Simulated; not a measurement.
# Cs2Ge3: a trial structure relaxed, part 2 of 3

Aim: relax a trial structure of Cs2Ge3 and see where it ends, then test the end with a random kick.

DFT PBE, scalar-relativistic, plane waves, PAW. The steps go on from the part before.

### 3 Coarse relaxation

input.yaml reads:

```yaml
crystal:
  lattice:
    - [5.16704497, 0.0, 0.0]
    - [-2.58352248, 4.4747922, 0.0]
    - [0.0, 0.0, 6.40891412]
  atoms:
    - { symbol: Cs, position: [0.0, 0.0, 0.0] }
    - { symbol: Cs, position: [0.33333333, 0.66666667, 0.5] }
    - { symbol: Ge, position: [0.66666667, 0.33333333, 0.24226978] }
    - { symbol: Ge, position: [0.66666667, 0.33333333, 0.75773022] }
    - { symbol: Ge, position: [0.0, 0.0, 0.5] }
basis:
  ecutwfc: 420
kpoints:
  mp_grid: { grid: [6, 6, 4] }
hamiltonian:
  xc: pbe
scf:
  occupations: { method: gaussian, width: 0.1 }
  lower_state_search: "off"
output:
  forces: true
  stress: true
  eigenvalues: true
relax:
  adjacent_minimum: "off"
  f_tol: 0.04
  max_steps: 70
  cell: { stress_tol: 0.4 }
```

The run is started by

```bash
$ dft run input.yaml --threads 1 --pin off --max-ram 2560MiB --backend cpu --events-out ev --progress --plain --runs-dir out
```

What it wrote:

```text
Warning: RAYON_NUM_THREADS=1 ignored (pool sized by the plan → 1); use --threads N
Engine: dft, x86_64-unknown-linux-gnu
Pseudopotentials: kind: paw
Pseudopotential: Cs, paw, valence charge 9, recommended cutoff 420 eV (normal), Cs.paw
Pseudopotential: Ge, paw, valence charge 14, recommended cutoff 420 eV (normal), Ge.paw
Functional definition: PBE
  parameter kappa = 0.804
  parameter beta = 0.06672455060314922
  exchange = pbe_x(kappa = kappa, mu = beta*pi^2/3)
  correlation = pbe_c(beta = beta)
Crystal: 5 atoms, lattice volume = 148.183 Å³
Basis set: ecut = 420 eV, 2907 PW (Γ), exchange–correlation on 72×72×90 points (8 copies of the dense FFT grid, shifted against one another)
Bands: 36, of which v1, the nominal top of the filled ones, is band 30 counted from 1 (29 counted from 0)
Symmetry: 12 space group operations
Space group: P-6m2 (ITA 187), of the structure as read, at distance tolerance 5.3e-5 Å
k-points: 21 of 144 (time reversal used)
Non-local potential: Cs, projectors of the file, l = 0: 3, l = 1: 2, l = 2: 2, l = 3: 2
Non-local potential: Ge, projectors of the file, l = 0: 2, l = 1: 2, l = 2: 3, l = 3: 1
PAW form: soft (Blöchl's): semilocal exchange-correlation on the pseudo side does not see the compensation charge
PAW one-centre angular grid: Cs, 194 points (default); XC on 64 Gauss nodes
PAW one-centre angular grid: Ge, 590 points (default); XC on 64 Gauss nodes
Initial density: superposition of atomic densities (neutral atoms: chi_scale 0, normalization atom), corrected by the library's trained network
Initial wavefunctions: pseudopotential atomic-orbital guess
Functional: x = pbe(κ = 0.804, μ = 0.2195149727645171), c = pbe(β = 0.06672455060314922)
SCF iter   1: F=—  HF=-24222.437304 eV  |F-HF|=—  |Δ(HF+E_count)|=         —  Δρ=2.67e-3  dr2=2.56e-2  ethr=1.77e-3  ⟨swp⟩=6.8  Hψ=3049  notcnv=0
preconditioner: auto → LDOS  [metal: Δε(μ)=0.078 eV  Ē_g=8.043 eV  σ=0.100 eV  W_gap=0.40  n_scr=22 (ndim 8)  ℏωp=15.6 eV  f_vac=0.046  D(μ)=3.91/eV (n_scr^D=22)  β→1.0]
SCF iter   2: F=—  HF=-24222.434713 eV  |F-HF|=—  |Δ(HF+E_count)|=   2.59e-3  Δρ=1.25e-3  dr2=3.33e-3  ethr=4.26e-5  ⟨swp⟩=2.0  Hψ=1556  notcnv=0
SCF iter   3: F=—  HF=-24222.433959 eV  |F-HF|=—  |Δ(HF+E_count)|=   7.54e-4  Δρ=4.71e-4  dr2=3.73e-4  ethr=5.56e-6  ⟨swp⟩=2.0  Hψ=1372  notcnv=0
SCF iter   4: F=—  HF=-24222.433735 eV  |F-HF|=—  |Δ(HF+E_count)|=   2.24e-4  Δρ=1.31e-4  dr2=8.06e-5  ethr=6.21e-7  ⟨swp⟩=2.0  Hψ=1372  notcnv=0
SCF iter   5: F=—  HF=-24222.433701 eV  |F-HF|=—  |Δ(HF+E_count)|=   3.43e-5  Δρ=4.40e-5  dr2=3.65e-6  ethr=1.34e-7  ⟨swp⟩=3.0  Hψ=1285  notcnv=0
SCF iter   6: F=—  HF=-24222.433701 eV  |F-HF|=—  |Δ(HF+E_count)|=   5.78e-7  Δρ=1.33e-5  dr2=5.09e-7  ethr=6.08e-9  ⟨swp⟩=2.0  Hψ=1373  notcnv=0
SCF iter   7: F=-24222.433701 eV  HF=-24222.433701 eV  |F-HF|=6.51e-8  |Δ(HF+E_count)|=   2.53e-8  Δρ=5.11e-6  dr2=7.17e-8  ethr=1.67e-10  ⟨swp⟩=8.7  Hψ=3246  notcnv=0
SCF 1 converged in 7 iterations: F = -24222.433701 eV  dr2 = 7.17e-8
relax step   1: F+E_penalty+E_count = -24222.43370137 eV  Δ(F+E_penalty+E_count) = +0.000e0 eV  max|allowed force component| = 4.094e-1 eV/Å  Δτ_max = 0.0000 Å  P = +6.706 GPa  Ω = 148.183 Å³  (7 SCF iters, dr2 threshold 1.00e-7 eV, accepted)
Crystal: 5 atoms, lattice volume = 165.499 Å³
Basis set: ecut = 420 eV, 3195 PW (Γ), exchange–correlation on 72×72×90 points (8 copies of the dense FFT grid, shifted against one another)
Initial density: handed on by an earlier stage of this run
Initial wavefunctions: those handed on with the density
iter 1 solved again at ethr=3.98e-5 eV; its pass at ethr=3.10e-3 eV (dr2=2.39e-2 eV) is discarded
SCF iter   1: F=—  HF=-24223.076231 eV  |F-HF|=—  |Δ(HF+E_count)|=         —  Δρ=3.94e-3  dr2=2.63e-2  ethr=3.98e-5  ⟨swp⟩=2.0  Hψ=3945  notcnv=0
preconditioner: auto → LDOS  [metal: Δε(μ)=0.018 eV  Ē_g=7.884 eV  σ=0.100 eV  W_gap=0.10  n_scr=22 (ndim 8)  ℏωp=14.7 eV  f_vac=0.063  D(μ)=6.41/eV (n_scr^D=52)  β→1.0]
SCF iter   2: F=—  HF=-24223.071755 eV  |F-HF|=—  |Δ(HF+E_count)|=   4.48e-3  Δρ=1.58e-3  dr2=6.37e-3  ethr=3.98e-5  ⟨swp⟩=2.1  Hψ=1410  notcnv=0
SCF iter   3: F=—  HF=-24223.069826 eV  |F-HF|=—  |Δ(HF+E_count)|=   1.93e-3  Δρ=5.48e-4  dr2=4.73e-4  ethr=1.06e-5  ⟨swp⟩=2.0  Hψ=1390  notcnv=0
SCF iter   4: F=—  HF=-24223.069617 eV  |F-HF|=—  |Δ(HF+E_count)|=   2.09e-4  Δρ=2.12e-4  dr2=7.98e-5  ethr=7.88e-7  ⟨swp⟩=2.0  Hψ=1390  notcnv=0
SCF iter   5: F=—  HF=-24223.069611 eV  |F-HF|=—  |Δ(HF+E_count)|=   6.09e-6  Δρ=6.18e-5  dr2=1.80e-5  ethr=1.33e-7  ⟨swp⟩=2.0  Hψ=1390  notcnv=0
SCF iter   6: F=—  HF=-24223.069612 eV  |F-HF|=—  |Δ(HF+E_count)|=   1.58e-6  Δρ=1.75e-5  dr2=1.63e-6  ethr=3.00e-8  ⟨swp⟩=2.6  Hψ=1292  notcnv=0
SCF iter   7: F=-24223.069613 eV  HF=-24223.069613 eV  |F-HF|=1.52e-8  |Δ(HF+E_count)|=   2.42e-7  Δρ=4.80e-6  dr2=8.89e-8  ethr=8.33e-10  ⟨swp⟩=6.4  Hψ=2989  notcnv=0
SCF 2 converged in 7 iterations: F = -24223.069613 eV  dr2 = 8.89e-8
relax step   2: F+E_penalty+E_count = -24223.06961263 eV  Δ(F+E_penalty+E_count) = -6.359e-1 eV  max|allowed force component| = 6.268e-1 eV/Å  Δτ_max = 0.0594 Å  P = +2.978 GPa  Ω = 165.499 Å³  energy of the carried Pulay correction = -1.198e-3 eV  (7 SCF iters, dr2 threshold 5.00e-7 eV, accepted)
Crystal: 5 atoms, lattice volume = 180.258 Å³
Basis set: ecut = 420 eV, 3575 PW (Γ), exchange–correlation on 72×72×90 points (8 copies of the dense FFT grid, shifted against one another)
iter 1 solved again at ethr=4.02e-4 eV; its pass at ethr=3.10e-3 eV (dr2=2.41e-1 eV) is discarded
SCF iter   1: F=—  HF=-24223.784332 eV  |F-HF|=—  |Δ(HF+E_count)|=         —  Δρ=1.12e-2  dr2=2.47e-1  ethr=4.02e-4  ⟨swp⟩=2.0  Hψ=3768  notcnv=0
preconditioner: auto → LDOS  [metal: Δε(μ)=0.033 eV  Ē_g=7.879 eV  σ=0.100 eV  W_gap=0.19  n_scr=28 (ndim 8)  ℏωp=14.1 eV  f_vac=0.081  D(μ)=4.47/eV (n_scr^D=22)  β→1.0]
SCF iter   2: F=—  HF=-24223.726864 eV  |F-HF|=—  |Δ(HF+E_count)|=   5.75e-2  Δρ=4.19e-3  dr2=4.23e-2  ethr=4.02e-4  ⟨swp⟩=2.7  Hψ=1476  notcnv=0  defer=1
SCF iter   3: F=—  HF=-24223.718926 eV  |F-HF|=—  |Δ(HF+E_count)|=   7.94e-3  Δρ=1.17e-3  dr2=4.90e-3  ethr=7.06e-5  ⟨swp⟩=2.0  Hψ=1473  notcnv=0  defer=5
SCF iter   4: F=—  HF=-24223.718502 eV  |F-HF|=—  |Δ(HF+E_count)|=   4.24e-4  Δρ=4.09e-4  dr2=6.96e-4  ethr=8.16e-6  ⟨swp⟩=2.0  Hψ=1415  notcnv=0  defer=5
SCF iter   5: F=—  HF=-24223.718451 eV  |F-HF|=—  |Δ(HF+E_count)|=   5.13e-5  Δρ=1.67e-4  dr2=1.06e-4  ethr=1.16e-6  ⟨swp⟩=2.0  Hψ=1386  notcnv=0  defer=5
SCF iter   6: F=—  HF=-24223.718386 eV  |F-HF|=—  |Δ(HF+E_count)|=   6.47e-5  Δρ=7.82e-5  dr2=1.62e-5  ethr=1.77e-7  ⟨swp⟩=2.0  Hψ=1386  notcnv=0  defer=5
SCF iter   7: F=—  HF=-24223.718390 eV  |F-HF|=—  |Δ(HF+E_count)|=   3.39e-6  Δρ=2.22e-5  dr2=1.21e-6  ethr=2.70e-8  ⟨swp⟩=2.0  Hψ=1335  notcnv=0  defer=5
SCF iter   8: F=-24223.718390 eV  HF=-24223.718390 eV  |F-HF|=1.67e-8  |Δ(HF+E_count)|=   3.13e-7  Δρ=4.75e-6  dr2=5.88e-8  ethr=8.33e-10  ⟨swp⟩=8.7  Hψ=3512  notcnv=0
SCF 3 converged in 8 iterations: F = -24223.718390 eV  dr2 = 5.88e-8
relax step   3: F+E_penalty+E_count = -24223.71838988 eV  Δ(F+E_penalty+E_count) = -6.488e-1 eV  max|allowed force component| = 1.676e0 eV/Å  Δτ_max = 0.1933 Å  P = +1.619 GPa  Ω = 180.258 Å³  energy of the carried Pulay correction = -2.120e-3 eV  (8 SCF iters, dr2 threshold 5.00e-7 eV, accepted)
[... from here on, the SCF cycles and remarks between the steps are left out ...]
relax step   4: F+E_penalty+E_count = -24224.44599403 eV  Δ(F+E_penalty+E_count) = -7.276e-1 eV  max|allowed force component| = 1.067e0 eV/Å  Δτ_max = 0.1949 Å  P = +1.710 GPa  Ω = 187.906 Å³  energy of the carried Pulay correction = -2.566e-3 eV  (7 SCF iters, dr2 threshold 5.00e-7 eV, accepted)
relax step   5: F+E_penalty+E_count = -24224.76220064 eV  Δ(F+E_penalty+E_count) = -3.162e-1 eV  max|allowed force component| = 7.035e-1 eV/Å  Δτ_max = 0.0822 Å  P = +0.927 GPa  Ω = 197.709 Å³  energy of the carried Pulay correction = -3.110e-3 eV  (6 SCF iters, dr2 threshold 5.00e-7 eV, accepted)
relax step   6: F+E_penalty+E_count = -24224.80129952 eV  Δ(F+E_penalty+E_count) = -3.910e-2 eV  max|allowed force component| = 1.754e0 eV/Å  Δτ_max = 0.1470 Å  P = +1.364 GPa  Ω = 208.401 Å³  energy of the carried Pulay correction = -3.669e-3 eV  (8 SCF iters, dr2 threshold 5.00e-7 eV, accepted)
relax step   7: F+E_penalty+E_count = -24224.91869846 eV  Δ(F+E_penalty+E_count) = -1.174e-1 eV  max|allowed force component| = 6.389e-2 eV/Å  Δτ_max = 0.0325 Å  P = -0.413 GPa  Ω = 215.036 Å³  energy of the carried Pulay correction = -4.001e-3 eV  (7 SCF iters, dr2 threshold 5.00e-7 eV, accepted)
relax step   8: F+E_penalty+E_count = -24224.92470357 eV  Δ(F+E_penalty+E_count) = -6.005e-3 eV  max|allowed force component| = 7.534e-2 eV/Å  Δτ_max = 0.0202 Å  P = +0.095 GPa  Ω = 210.092 Å³  energy of the carried Pulay correction = -3.755e-3 eV  (7 SCF iters, dr2 threshold 5.00e-7 eV, accepted)
relax step   9: F+E_penalty+E_count = -24224.92626334 eV  Δ(F+E_penalty+E_count) = -1.560e-3 eV  max|allowed force component| = 3.231e-3 eV/Å  Δτ_max = 0.0091 Å  P = +0.022 GPa  Ω = 211.237 Å³  energy of the carried Pulay correction = -3.812e-3 eV  (5 SCF iters, dr2 threshold 3.55e-7 eV, accepted)
relax step  10: F+E_penalty+E_count = -24225.01720947 eV  Δ(F+E_penalty+E_count) = -9.095e-2 eV  max|allowed force component| = 2.532e-3 eV/Å  Δτ_max = 0.0000 Å  P = +0.818 GPa  Ω = 211.237 Å³  stress off target by 1.24e0 GPa  SCF on the basis re-selected at this cell (its energy is not comparable with the rows above)  (9 SCF iters)
relax step  11: F+E_penalty+E_count = -24225.05044588 eV  Δ(F+E_penalty+E_count) = -3.324e-2 eV  max|allowed force component| = 6.539e-2 eV/Å  Δτ_max = 0.0232 Å  P = +0.416 GPa  Ω = 219.018 Å³  energy of the carried Pulay correction = -5.168e-4 eV  (7 SCF iters, dr2 threshold 5.00e-7 eV, accepted)
relax step  12: F+E_penalty+E_count = -24225.06167139 eV  Δ(F+E_penalty+E_count) = -1.123e-2 eV  max|allowed force component| = 3.380e-2 eV/Å  Δτ_max = 0.0176 Å  P = +0.055 GPa  Ω = 226.257 Å³  energy of the carried Pulay correction = -1.271e-3 eV  (7 SCF iters, dr2 threshold 5.00e-7 eV, accepted)
iter 1 solved again at ethr=4.13e-7 eV; its pass at ethr=3.10e-3 eV (dr2=2.48e-4 eV) is discarded
SCF iter   1: F=—  HF=-24224.996687 eV  |F-HF|=—  |Δ(HF+E_count)|=         —  Δρ=1.02e-3  dr2=2.06e-4  ethr=4.13e-7  ⟨swp⟩=3.0  Hψ=5072  notcnv=0
preconditioner: auto → Resta (q_TF=auto, 2.187 Å⁻¹)  ε∞=3.4  [insulator: Δε(μ)=0.172 eV  Ē_g=8.086 eV  σ=0.100 eV  W_gap=0.78  n_scr=40 (ndim 8)  ℏωp=12.6 eV  f_vac=0.176  D(μ)=0.54/eV (n_scr^D=0)  ε∞_Penn≈3.4]
SCF iter   2: F=—  HF=-24225.038503 eV  |F-HF|=—  |Δ(HF+E_count)|=   4.18e-2  Δρ=5.13e-4  dr2=1.94e-5  ethr=3.43e-7  ⟨swp⟩=2.9  Hψ=1227  notcnv=0
SCF iter   3: F=—  HF=-24225.056224 eV  |F-HF|=—  |Δ(HF+E_count)|=   1.77e-2  Δρ=2.21e-4  dr2=1.00e-5  ethr=3.23e-8  ⟨swp⟩=3.2  Hψ=1333  notcnv=0
SCF iter   4: F=—  HF=-24225.062264 eV  |F-HF|=—  |Δ(HF+E_count)|=   6.04e-3  Δρ=4.93e-5  dr2=2.82e-6  ethr=1.67e-8  ⟨swp⟩=2.6  Hψ=1098  notcnv=0
SCF iter   5: F=—  HF=-24225.062654 eV  |F-HF|=—  |Δ(HF+E_count)|=   3.90e-4  Δρ=1.36e-5  dr2=1.41e-6  ethr=4.70e-9  ⟨swp⟩=2.0  Hψ=1285  notcnv=0
SCF iter   6: F=—  HF=-24225.062660 eV  |F-HF|=—  |Δ(HF+E_count)|=   5.76e-6  Δρ=6.04e-6  dr2=4.25e-7  ethr=2.35e-9  ⟨swp⟩=2.0  Hψ=1282  notcnv=0
SCF iter   7: F=—  HF=-24225.062661 eV  |F-HF|=—  |Δ(HF+E_count)|=   1.19e-6  Δρ=3.19e-6  dr2=1.21e-7  ethr=7.08e-10  ⟨swp⟩=2.0  Hψ=1004  notcnv=0
SCF iter   8: F=—  HF=-24225.062661 eV  |F-HF|=—  |Δ(HF+E_count)|=   1.26e-7  Δρ=1.38e-6  dr2=1.76e-8  ethr=2.01e-10  ⟨swp⟩=2.0  Hψ=1390  notcnv=0
SCF iter   9: F=—  HF=-24225.062661 eV  |F-HF|=—  |Δ(HF+E_count)|=   1.40e-8  Δρ=6.42e-7  dr2=4.57e-9  ethr=2.93e-11  ⟨swp⟩=2.0  Hψ=1384  notcnv=0
SCF iter  10: F=-24225.062661 eV  HF=-24225.062661 eV  |F-HF|=1.63e-9  |Δ(HF+E_count)|=   2.90e-9  Δρ=3.48e-7  dr2=1.12e-9  ethr=5.33e-12  ⟨swp⟩=6.4  Hψ=2656  notcnv=0
SCF 13 converged in 10 iterations: F = -24225.062661 eV  dr2 = 1.12e-9
relax step  13: F+E_penalty+E_count = -24225.06266140 eV  Δ(F+E_penalty+E_count) = -9.900e-4 eV  max|allowed force component| = 3.328e-2 eV/Å  Δτ_max = 0.0000 Å  P = +0.049 GPa  Ω = 226.257 Å³  stress off target by 1.60e-1 GPa  SCF on the basis re-selected at this cell (its energy is not comparable with the rows above)  (10 SCF iters)
basis re-selected at this cell: Δ(F+E_penalty+E_count) = -9.900e-4 eV, ΔP = -0.006 GPa vs the last step (what re-selecting the basis moved, of the pressure what is left beyond the Pulay correction that the steps carried, after the strain that the cell walked since its last selection, with what the two solves' SCF thresholds leave and, on support functions, any second-order correction that the steps lacked; it is no measure of the basis error at this ecutwfc). This SCF's stress stands 1.60e-1 GPa from its target on what of the cell is left free (relax.cell.stress_tol is 4.00e-1 GPa) and its largest allowed force component is 3.33e-2 eV/Å (relax.f_tol is 4.00e-2 eV/Å): within both
SCF converged after 10 iterations
Free energy (F): -24225.062661 eV
Harris-Foulkes:  -24225.062661 eV  (|F-HF|=1.63e-9)
Internal energy: -24225.060017 eV  (E = F + TS)
E sigma→0 (E₀):  -24225.061339 eV
Entropy (-TS):   -0.002644 eV (-0.529 meV/atom)
Fermi energy:    4.891281 eV
--- Per-component energies (eV) ---
  E_band       = -711.609949
  E_kinetic    = 612.878183
  E_local      = -10556.717050  (includes V_loc(G=0)·N_el)
  E_nonlocal   = 1305.412954
  E_hartree    = 4664.995761
  E_xc         = -572.486699
  E_vxc        = -442.369308  (∫ρ·V_xc dr)
  E_paw        = -16182.316681  (= ΣΔE_a)
  E_vpaw       = -960.809484  (= ΣTr[D̂ρ^β])
  E_aug_tail   = 0.000906  (compensation charges beyond the density's cutoff)
  E_ewald      = -3496.827390
  E_smearing   = -0.002644  (= −TS)
  E_closure    = 0.000000  (closes the sum)
  Σ components = -24225.062661   (vs F -24225.062661, Δ=0.00e0)
--- Forces (eV/Å), atoms counted from 1 ---
  atom   1  Cs     0.00000000     0.00000000    -0.00000000
  atom   2  Cs    -0.00000000    -0.00000000     0.00000000
  atom   3  Ge     0.00000000     0.00000000    -0.03327663
  atom   4  Ge    -0.00000000     0.00000000     0.03327663
  atom   5  Ge     0.00000000    -0.00000000     0.00000000
  max |Σ_I F_I| component: 3.49e-16 eV/Å
--- Stress (GPa, compression-positive) ---
       -0.006944      -0.000000      -0.000000
       -0.000000      -0.006944       0.000000
       -0.000000       0.000000       0.160434
  P = ⅓ Tr σ = 0.0488 GPa (0.488 kbar)
--- Band table (eV; the first three rows and the last of 21) ---
  k-point 0: bands = ["-20.1867", "-20.1867", "-20.0458", "-20.0458", "-20.0038", "-19.7087", "-19.6770", "-19.6770", "-19.6619", "-19.6619", "-19.6306", "-19.6306", "-19.5135", "-19.5135", "-19.4186", "-18.0533", "-17.5425", "-4.9314", "-4.9110", "-4.9088", "-4.9088", "-4.5862", "-4.5862", "-4.5053", "-2.4295", "-1.1828", "2.3995", "2.3995", "2.8763", "5.0783", "5.6211", "5.6211", "6.2650", "6.2650", "6.8917", "7.7483"]
  k-point 1: bands = ["-20.1867", "-20.1867", "-20.0458", "-20.0458", "-20.0038", "-19.7087", "-19.6770", "-19.6770", "-19.6619", "-19.6619", "-19.6306", "-19.6306", "-19.5135", "-19.5135", "-19.4187", "-18.0533", "-17.5426", "-5.1069", "-4.9075", "-4.9075", "-4.7123", "-4.5874", "-4.5874", "-4.5139", "-2.4036", "-1.2534", "2.3895", "2.3895", "3.1779", "4.7964", "5.5315", "5.5315", "6.3343", "6.3602", "6.3602", "7.8903"]
  k-point 2: bands = ["-20.1867", "-20.1867", "-20.0458", "-20.0458", "-20.0038", "-19.7086", "-19.6770", "-19.6770", "-19.6619", "-19.6619", "-19.6306", "-19.6306", "-19.5135", "-19.5135", "-19.4187", "-18.0532", "-17.5427", "-5.1792", "-4.9062", "-4.9062", "-4.6013", "-4.5886", "-4.5886", "-4.5378", "-2.3763", "-1.3225", "2.3796", "2.3796", "3.5861", "4.5517", "5.4625", "5.4625", "5.6712", "6.4199", "6.4199", "8.2730"]
  k-point 20: bands = ["-20.1874", "-20.1865", "-20.0458", "-20.0458", "-20.0032", "-19.7085", "-19.6774", "-19.6769", "-19.6620", "-19.6620", "-19.6309", "-19.6306", "-19.5135", "-19.5135", "-19.4186", "-18.0512", "-17.5328", "-5.5316", "-5.2593", "-4.9625", "-4.9619", "-4.6933", "-4.4951", "-3.4514", "-2.2837", "-1.3850", "2.1092", "3.1701", "3.6310", "4.4668", "5.3439", "5.4903", "6.6235", "6.6986", "7.1117", "7.6770"]
--- Relaxed structure (11 steps of the walk, 11 accepted, 2 SCFs on fresh bases) ---
  F+E_penalty+E_count = -24225.06266140 eV   max|allowed force component| = 3.328e-2 eV/Å   (the final SCF, on the basis selected at the relaxed cell)
  cell:  # Å, volume = 226.2568 Å³
    - [5.791566122988512, -3.2356621623734985e-9, 0.0]
    - [-2.8957830586920905, 5.015643391823234, 0.0]
    - [0.0, 0.0, 7.788950606968376]
  atoms:
    - { symbol: Cs, position: [-4.218847481995066e-17, 3.70074342231036e-17, -1.0826941622221688e-18] }
    - { symbol: Cs, position: [0.3333333333333333, 0.6666666666666667, 0.5] }
    - { symbol: Ge, position: [0.6666666666666666, 0.3333333333333334, 0.34744591094543625] }
    - { symbol: Ge, position: [0.6666666666666666, 0.3333333333333334, 0.6525540890545635] }
    - { symbol: Ge, position: [-4.218847481995066e-17, 3.700743422310362e-17, 0.5] }
```

Wall time 2.2 min (1 thread of Intel Xeon Platinum 8488C (Sapphire Rapids), shared host); peak memory 0.62 GiB.

The steps of the relaxation:

| step | energy from step 1 (eV/cell) | largest force component (eV/Å) | pressure (GPa) | volume (Å³) |
| --- | --- | --- | --- | --- |
| 1 | 0.0000 | 0.4094 | 6.71 | 148.18 |
| 2 | -0.6359 | 0.6268 | 2.98 | 165.50 |
| 3 | -1.2847 | 1.6760 | 1.62 | 180.26 |
| 4 | -2.0123 | 1.0667 | 1.71 | 187.91 |
| 5 | -2.3285 | 0.7035 | 0.93 | 197.71 |
| 6 | -2.3676 | 1.7537 | 1.36 | 208.40 |
| 7 | -2.4850 | 0.0639 | -0.41 | 215.04 |
| 8 | -2.4910 | 0.0753 | 0.09 | 210.09 |
| 9 | -2.4926 | 0.0032 | 0.02 | 211.24 |
| 10 | -2.5835 | 0.0025 | 0.82 | 211.24 |
| 11 | -2.6167 | 0.0654 | 0.42 | 219.02 |
| 12 | -2.6280 | 0.0338 | 0.06 | 226.26 |
| 13 | -2.6290 | 0.0333 | 0.05 | 226.26 |

Step 1 is the start. Steps 10, 13 each repeat the geometry before them on a plane-wave basis chosen anew, so the energy can jump there without any move.

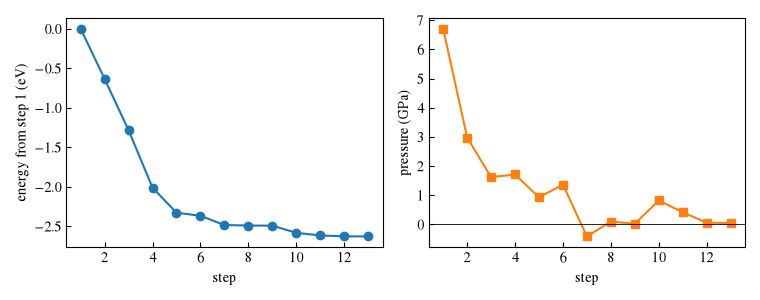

Energy and pressure along the relaxation.

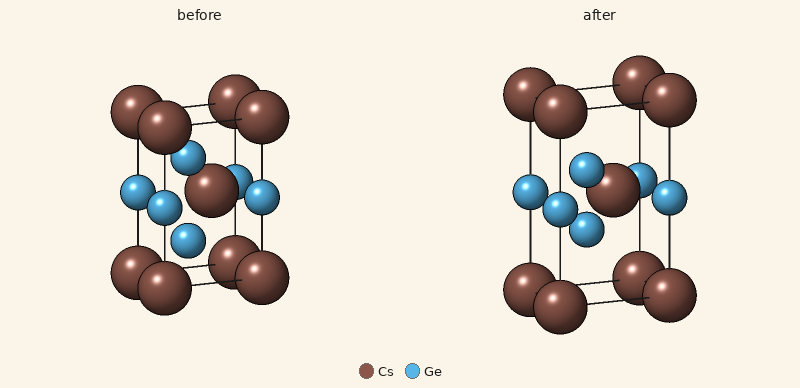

The structure before (left) and after (right) the relaxation, drawn at the same scale.

|  | before | after | change |
| --- | --- | --- | --- |
| a (Å) | 5.167 | 5.792 | +12.1 % |
| b (Å) | 5.167 | 5.792 | +12.1 % |
| c (Å) | 6.409 | 7.789 | +21.5 % |
| volume (Å³/atom) | 29.64 | 45.25 | +52.7 % |
| shortest distance (Å) | 2.983 | 2.376 | -20.3 % |
| space group (0.01 Å) | P-6m2 | P-6m2 | same |

Forces and stress were held to the start's 12 operations: a distortion of lower symmetry was not tested.

(Continued in part 3 of 3.)
